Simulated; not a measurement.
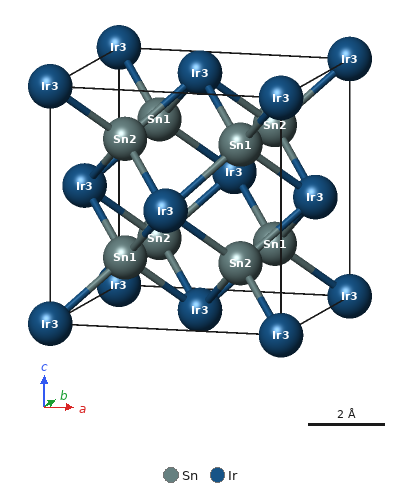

The structure as given in the input (ball-and-stick view of the cell 4 times as large as that of the calculation, set on its symmetry axes, seen slightly off an axis; atoms are numbered from 1 in the order of the input).

**Sn$_{2}$Ir: geometry relaxation (part 1 of 2)**

System: Sn$_{2}$Ir (3 atoms in the cell).
Method: DFT, PBE, PAW with the program's default frozen-core files, scalar-relativistic, no spin polarisation.

The structure derives from an entry of the Crystallography Open Database. It belongs to a series of runs on one base structure; here: cell and atoms relaxed, PAW files. Figures and captions count atoms from 1; the log counts them from 0 in places.

Input:
```yaml
crystal:
  lattice:
    - [0.0, 3.169, 3.169]
    - [3.169, 0.0, 3.169]
    - [3.169, 3.169, 0.0]
  atoms:
    - { symbol: Sn, position: [0.25, 0.25, 0.25] }
    - { symbol: Sn, position: [0.75, 0.75, 0.75] }
    - { symbol: Ir, position: [0.0, 0.0, 0.0] }
kpoints:
  mp_grid: { grid: [10, 10, 10] }
scf:
  occupations: { method: fermi_dirac, width: 0.05 }
hamiltonian:
  xc: pbe
  pseudopotentials: { kind: paw }
output:
  forces: true
  stress: true
  write_density: true
  write_potential: true
  elf: true
  volumetric_format: npy
relax:
  f_tol: 0.005
  max_steps: 50
  cell: {}
```

Command:
```bash
dft run input.yaml --threads 2 --pin off --max-ram 6144MiB --backend cpu --events-out ev --progress --plain --runs-dir out
```

What the program printed:
```
Engine: dft, aarch64-unknown-linux-gnu
Pseudopotentials: kind: paw
Pseudopotential: Sn, paw, valence charge 14, recommended cutoff 420 eV (normal), Sn.paw
Pseudopotential: Ir, paw, valence charge 17, recommended cutoff 420 eV (normal), Ir.paw
Functional definition: PBE
  parameter kappa = 0.804
  parameter beta = 0.06672455060314922
  exchange = pbe_x(kappa = kappa, mu = beta*pi^2/3)
  correlation = pbe_c(beta = beta)
Crystal: 3 atoms, lattice volume = 63.650 Å³
Basis set: ecut = 420 eV, 1243 PW (Γ), exchange–correlation on 60×60×60 points (8 copies of the dense FFT grid, shifted against one another)
Bands: 27, of which v1, the nominal top of the filled ones, is band 23 counted from 1 (22 counted from 0)
Symmetry: 48 space group operations
Space group: Fm-3m (ITA 225), of the structure as read, at distance tolerance 4.0e-5 Å
k-points: 47 of 1000
Non-local potential: Sn, projectors of the file, l = 0: 2, l = 1: 2, l = 2: 2, l = 3: 2
Non-local potential: Ir, projectors of the file, l = 0: 3, l = 1: 2, l = 2: 2, l = 3: 1
PAW form: soft (Blöchl's): semilocal exchange-correlation on the pseudo side does not see the compensation charge
PAW one-centre angular grid: Sn, 590 points (default); XC on 64 Gauss nodes
PAW one-centre angular grid: Ir, 590 points (default); XC on 64 Gauss nodes
Initial density: superposition of atomic densities (neutral atoms: chi_scale 0, normalization atom), corrected by the library's trained network
Initial wavefunctions: pseudopotential atomic-orbital guess
Functional: x = pbe(κ = 0.804, μ = 0.2195149727645171), c = pbe(β = 0.06672455060314922)
SCF iter   1: F=—  HF=-23984.497109 eV  |F-HF|=—  |Δ(HF+E_count)|=         —  Δρ=2.68e-3  dr2=5.24e-3  ethr=1.77e-3  ⟨swp⟩=6.2  Hψ=5486  notcnv=0
preconditioner: auto → LDOS  [metal: Δε(μ)=0.005 eV  Ē_g=17.041 eV  σ=0.050 eV  W_gap=0.03  n_scr=14 (ndim 8)  ℏωp=28.3 eV  f_vac=0.036  D(μ)=1.51/eV (n_scr^D=14)  β→1.0]
SCF iter   2: F=—  HF=-23984.497539 eV  |F-HF|=—  |Δ(HF+E_count)|=   4.31e-4  Δρ=1.63e-3  dr2=2.00e-3  ethr=1.16e-5  ⟨swp⟩=2.1  Hψ=2806  notcnv=0  defer=1
SCF iter   3: F=—  HF=-23984.497151 eV  |F-HF|=—  |Δ(HF+E_count)|=   3.89e-4  Δρ=2.40e-4  dr2=4.27e-5  ethr=4.44e-6  ⟨swp⟩=2.0  Hψ=2268  notcnv=0  defer=2
SCF iter   4: F=—  HF=-23984.497159 eV  |F-HF|=—  |Δ(HF+E_count)|=   8.14e-6  Δρ=3.28e-5  dr2=8.56e-7  ethr=9.49e-8  ⟨swp⟩=2.0  Hψ=2009  notcnv=0  defer=2
iter 5 did not close the SCF: its close was put off for the readings that it lacked (scf_convergence_deferred on its scf_iter line)
SCF iter   5: F=-23984.497159 eV  HF=-23984.497159 eV  |F-HF|=1.38e-8  |Δ(HF+E_count)|=   5.42e-7  Δρ=6.60e-6  dr2=2.15e-8  ethr=1.90e-9  ⟨swp⟩=2.0  Hψ=1662  notcnv=0  defer=2
SCF iter   6: F=-23984.497159 eV  HF=-23984.497159 eV  |F-HF|=1.72e-9  |Δ(HF+E_count)|=   3.27e-9  Δρ=1.82e-6  dr2=1.95e-9  ethr=4.77e-11  ⟨swp⟩=6.1  Hψ=7535  notcnv=0
SCF 1 converged in 6 iterations: F = -23984.497159 eV  dr2 = 1.95e-9
  greatest PAW one-centre occupation: 1.000 electrons in one spin orbital (limit 2), on the Ir atom at site 2 (counted from 0), in its partial waves of l = 0
relax step   1: F+E_penalty+E_count = -23984.49715925 eV  Δ(F+E_penalty+E_count) = +0.000e0 eV  max|allowed force component| = 2.236e-17 eV/Å  Δτ_max = 0.0000 Å  P = +5.715 GPa  Ω = 63.650 Å³  (6 SCF iters, dr2 threshold 1.00e-7 eV, accepted)
Crystal: 3 atoms, lattice volume = 72.190 Å³
Basis set: ecut = 420 eV, 1411 PW (Γ), exchange–correlation on 60×60×60 points (8 copies of the dense FFT grid, shifted against one another)
Initial density: handed on by an earlier stage of this run
Initial wavefunctions: those handed on with the density
iter 1 solved again at ethr=7.38e-5 eV; its pass at ethr=3.10e-3 eV (dr2=3.32e-2 eV) is discarded
SCF iter   1: F=—  HF=-23984.408117 eV  |F-HF|=—  |Δ(HF+E_count)|=         —  Δρ=5.61e-3  dr2=3.39e-2  ethr=7.38e-5  ⟨swp⟩=1.3  Hψ=7512  notcnv=0
preconditioner: auto → LDOS  [metal: Δε(μ)=0.085 eV  Ē_g=16.399 eV  σ=0.050 eV  W_gap=0.39  n_scr=14 (ndim 8)  ℏωp=26.6 eV  f_vac=0.058  D(μ)=1.33/eV (n_scr^D=8)  β→1.0]
SCF iter   2: F=—  HF=-23984.406481 eV  |F-HF|=—  |Δ(HF+E_count)|=   1.64e-3  Δρ=1.43e-3  dr2=1.97e-3  ethr=7.38e-5  ⟨swp⟩=2.1  Hψ=1917  notcnv=0
SCF iter   3: F=—  HF=-23984.406613 eV  |F-HF|=—  |Δ(HF+E_count)|=   1.32e-4  Δρ=6.82e-4  dr2=5.57e-4  ethr=4.38e-6  ⟨swp⟩=2.0  Hψ=1628  notcnv=0
SCF iter   4: F=—  HF=-23984.406557 eV  |F-HF|=—  |Δ(HF+E_count)|=   5.58e-5  Δρ=1.79e-4  dr2=1.60e-5  ethr=1.24e-6  ⟨swp⟩=2.0  Hψ=1533  notcnv=0
SCF iter   5: F=—  HF=-23984.406546 eV  |F-HF|=—  |Δ(HF+E_count)|=   1.07e-5  Δρ=5.43e-5  dr2=1.56e-6  ethr=3.56e-8  ⟨swp⟩=2.1  Hψ=2264  notcnv=0
SCF iter   6: F=-23984.406546 eV  HF=-23984.406546 eV  |F-HF|=6.98e-8  |Δ(HF+E_count)|=   4.12e-7  Δρ=1.08e-5  dr2=8.99e-8  ethr=6.67e-10  ⟨swp⟩=9.2  Hψ=8226  notcnv=0
SCF 2 converged in 6 iterations: F = -23984.406546 eV  dr2 = 8.99e-8
relax step   2: F+E_penalty+E_count = -23984.40654552 eV  Δ(F+E_penalty+E_count) = +9.061e-2 eV  max|allowed force component| = 5.551e-17 eV/Å  Δτ_max = 0.0000 Å  P = -7.202 GPa  Ω = 72.190 Å³  energy of the carried Pulay correction = -4.475e-3 eV  (6 SCF iters, dr2 threshold 3.00e-7 eV, rejected (line search))
Crystal: 3 atoms, lattice volume = 67.165 Å³
Basis set: ecut = 420 eV, 1363 PW (Γ), exchange–correlation on 60×60×60 points (8 copies of the dense FFT grid, shifted against one another)
iter 1 solved again at ethr=1.97e-5 eV; its pass at ethr=3.10e-3 eV (dr2=8.85e-3 eV) is discarded
SCF iter   1: F=—  HF=-23984.544867 eV  |F-HF|=—  |Δ(HF+E_count)|=         —  Δρ=3.17e-3  dr2=9.07e-3  ethr=1.97e-5  ⟨swp⟩=2.0  Hψ=6789  notcnv=0
preconditioner: auto → LDOS  [metal: Δε(μ)=0.017 eV  Ē_g=16.727 eV  σ=0.050 eV  W_gap=0.09  n_scr=14 (ndim 8)  ℏωp=27.6 eV  f_vac=0.036  D(μ)=1.50/eV (n_scr^D=14)  β→1.0]
SCF iter   2: F=—  HF=-23984.543653 eV  |F-HF|=—  |Δ(HF+E_count)|=   1.21e-3  Δρ=5.94e-4  dr2=1.22e-4  ethr=1.97e-5  ⟨swp⟩=2.0  Hψ=1780  notcnv=0
SCF iter   3: F=—  HF=-23984.543731 eV  |F-HF|=—  |Δ(HF+E_count)|=   7.77e-5  Δρ=1.58e-4  dr2=1.39e-5  ethr=2.71e-7  ⟨swp⟩=2.0  Hψ=2320  notcnv=0
SCF iter   4: F=—  HF=-23984.543729 eV  |F-HF|=—  |Δ(HF+E_count)|=   2.07e-6  Δρ=9.91e-5  dr2=6.76e-6  ethr=3.10e-8  ⟨swp⟩=2.0  Hψ=2323  notcnv=0
SCF iter   5: F=—  HF=-23984.543729 eV  |F-HF|=—  |Δ(HF+E_count)|=   1.22e-7  Δρ=8.81e-6  dr2=3.53e-8  ethr=1.50e-8  ⟨swp⟩=2.0  Hψ=2266  notcnv=0
SCF iter   6: F=—  HF=-23984.543728 eV  |F-HF|=—  |Δ(HF+E_count)|=   6.05e-7  Δρ=8.16e-7  dr2=2.24e-10  ethr=7.84e-11  ⟨swp⟩=2.0  Hψ=1687  notcnv=0
SCF iter   7: F=—  HF=-23984.543728 eV  |F-HF|=—  |Δ(HF+E_count)|=  1.96e-10  Δρ=3.71e-7  dr2=1.02e-10  ethr=1.00e-12  ⟨swp⟩=6.7  Hψ=6166  notcnv=0
SCF iter   8: F=-23984.543728 eV  HF=-23984.543728 eV  |F-HF|=0.00e0  |Δ(HF+E_count)|=  2.18e-11  Δρ=4.92e-8  dr2=6.84e-13  ethr=1.00e-12  ⟨swp⟩=5.1  Hψ=6102  notcnv=0
SCF 3 converged in 8 iterations: F = -23984.543728 eV  dr2 = 6.84e-13
relax step   3: F+E_penalty+E_count = -23984.54372825 eV  Δ(F+E_penalty+E_count) = -4.657e-2 eV  max|allowed force component| = 7.016e-17 eV/Å  Δτ_max = 0.0000 Å  P = -0.917 GPa  Ω = 67.165 Å³  energy of the carried Pulay correction = -1.912e-3 eV  (8 SCF iters, accepted)
Crystal: 3 atoms, lattice volume = 66.615 Å³
Basis set: ecut = 420 eV, 1291 PW (Γ), exchange–correlation on 60×60×60 points (8 copies of the dense FFT grid, shifted against one another)
iter 1 solved again at ethr=3.23e-7 eV; its pass at ethr=3.10e-3 eV (dr2=1.46e-4 eV) is discarded
SCF iter   1: F=—  HF=-23984.545665 eV  |F-HF|=—  |Δ(HF+E_count)|=         —  Δρ=3.71e-4  dr2=1.32e-4  ethr=3.23e-7  ⟨swp⟩=3.0  Hψ=6579  notcnv=0
preconditioner: auto → LDOS  [metal: Δε(μ)=0.031 eV  Ē_g=16.782 eV  σ=0.050 eV  W_gap=0.15  n_scr=14 (ndim 8)  ℏωp=27.7 eV  f_vac=0.039  D(μ)=1.51/eV (n_scr^D=14)  β→1.0]
SCF iter   2: F=—  HF=-23984.545652 eV  |F-HF|=—  |Δ(HF+E_count)|=   1.31e-5  Δρ=7.07e-5  dr2=2.01e-6  ethr=2.94e-7  ⟨swp⟩=2.0  Hψ=1643  notcnv=0
SCF iter   3: F=-23984.545653 eV  HF=-23984.545653 eV  |F-HF|=1.09e-8  |Δ(HF+E_count)|=   1.10e-6  Δρ=1.21e-5  dr2=8.30e-8  ethr=6.67e-10  ⟨swp⟩=9.6  Hψ=8335  notcnv=0
SCF 4 converged in 3 iterations: F = -23984.545653 eV  dr2 = 8.30e-8
relax step   4: F+E_penalty+E_count = -23984.54565320 eV  Δ(F+E_penalty+E_count) = -1.925e-3 eV  max|allowed force component| = 4.626e-17 eV/Å  Δτ_max = 0.0000 Å  P = -0.026 GPa  Ω = 66.615 Å³  energy of the carried Pulay correction = -1.620e-3 eV  (3 SCF iters, dr2 threshold 3.00e-7 eV, accepted)
Basis set: ecut = 420 eV, 1291 PW (Γ), exchange–correlation on 64×64×64 points (8 copies of the dense FFT grid, shifted against one another)
Initial wavefunctions: pseudopotential atomic-orbital guess (no wavefunctions were taken with the density)
iter 1 solved again at ethr=1.62e-8 eV; its pass at ethr=3.10e-3 eV (dr2=7.27e-6 eV) is discarded
SCF iter   1: F=—  HF=-23984.546960 eV  |F-HF|=—  |Δ(HF+E_count)|=         —  Δρ=1.97e-4  dr2=1.37e-6  ethr=1.62e-8  ⟨swp⟩=4.0  Hψ=9437  notcnv=0
preconditioner: auto → LDOS  [metal: Δε(μ)=0.032 eV  Ē_g=16.784 eV  σ=0.050 eV  W_gap=0.16  n_scr=14 (ndim 8)  ℏωp=27.7 eV  f_vac=0.041  D(μ)=1.51/eV (n_scr^D=14)  β→1.0]
SCF iter   2: F=—  HF=-23984.547168 eV  |F-HF|=—  |Δ(HF+E_count)|=   2.08e-4  Δρ=2.57e-5  dr2=2.63e-7  ethr=3.05e-9  ⟨swp⟩=2.0  Hψ=2321  notcnv=0
SCF iter   3: F=—  HF=-23984.547167 eV  |F-HF|=—  |Δ(HF+E_count)|=   2.29e-7  Δρ=7.44e-6  dr2=2.37e-8  ethr=5.84e-10  ⟨swp⟩=2.0  Hψ=2321  notcnv=0
SCF iter   4: F=—  HF=-23984.547168 eV  |F-HF|=—  |Δ(HF+E_count)|=   7.74e-8  Δρ=1.22e-6  dr2=6.00e-10  ethr=5.26e-11  ⟨swp⟩=2.0  Hψ=2133  notcnv=0
SCF iter   5: F=-23984.547168 eV  HF=-23984.547168 eV  |F-HF|=1.46e-11  |Δ(HF+E_count)|=   2.90e-9  Δρ=1.72e-7  dr2=1.58e-11  ethr=1.00e-12  ⟨swp⟩=5.1  Hψ=7020  notcnv=0
SCF 5 converged in 5 iterations: F = -23984.547168 eV  dr2 = 1.58e-11
relax step   5: F+E_penalty+E_count = -23984.54716758 eV  Δ(F+E_penalty+E_count) = -1.514e-3 eV  max|allowed force component| = 4.549e-17 eV/Å  Δτ_max = 0.0000 Å  P = -0.039 GPa  Ω = 66.615 Å³  stress off target by 3.88e-2 GPa  SCF on the basis re-selected at this cell (its energy is not comparable with the rows above)  (5 SCF iters)
```

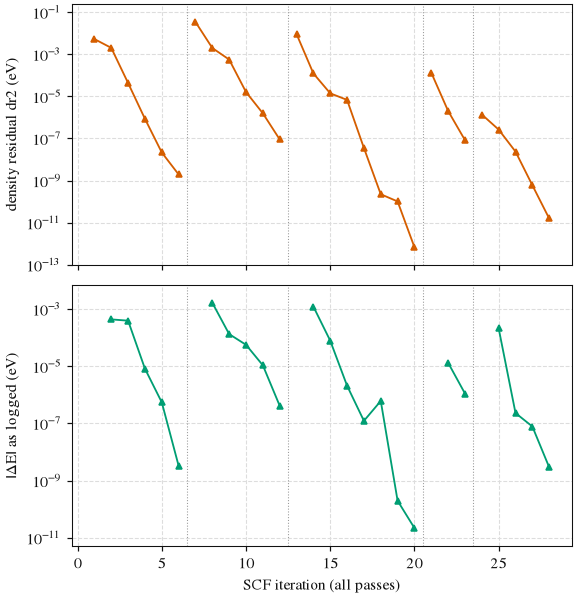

Convergence of the self-consistent field: density residual dr2 and size of the energy change against the SCF iteration. The dotted lines part the SCF passes of the relaxation: geometry steps, rejected trials and re-solves on a re-selected basis. The 5 passes take 3 to 8 iterations each, 28 in all.

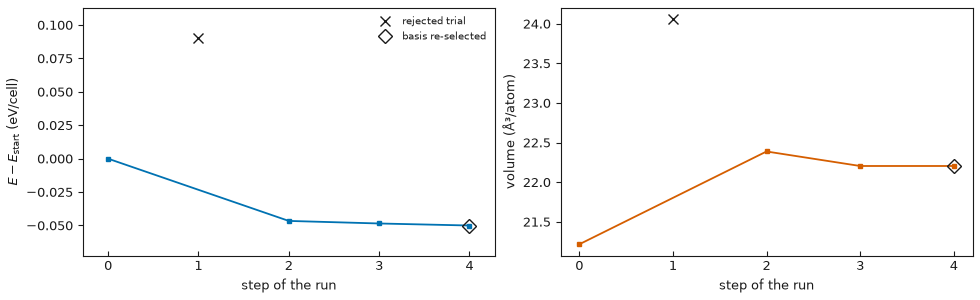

Progress of the relaxation, step by step (the first geometry is step 0 here and step 1 in the log).

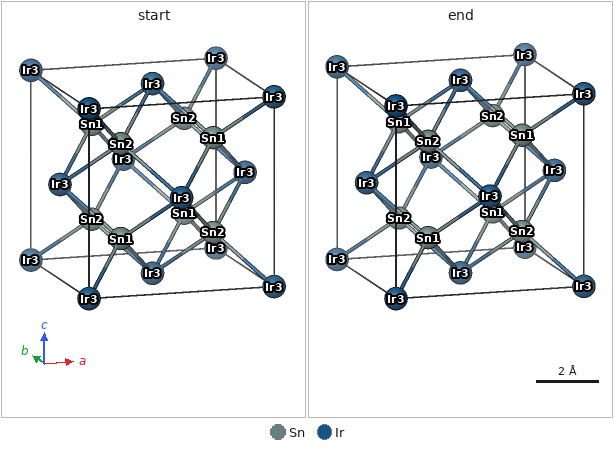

Before (left) and after (right) the relaxation, at one scale (ball-and-stick view of the cell 4 times as large as that of the calculation, set on its symmetry axes, seen slightly off an axis). No atom moves by more than 0.005 Å relative to the cell. Cell: a = b = c 6.338 → 6.435 Å (+1.5 %). Volume +4.7 %. Distances before and after: Sn1–Ir3 2.744 → 2.786 Å. The space group stays Fm-3m (No. 225). Over 3 geometry steps the energy falls by 48.5 meV per cell of the calculation. All forces vanish by symmetry, so only the cell relaxes. The pressure goes from 5.71 to −0.04 GPa. The line search rejected the trial step at point 1 (counted from 0) and went back. A last SCF at the same geometry on a re-selected plane-wave basis shifts the energy by −1.5 meV per cell of the calculation. (Atoms are counted from 1 in the order of the input.)

Time and hardware: the run behind this (3 atoms in its input) took 11 s (wall time) on 2 threads of Arm Neoverse V2, with a peak memory of 0.41 GiB. The host was shared, and the program was a development build.
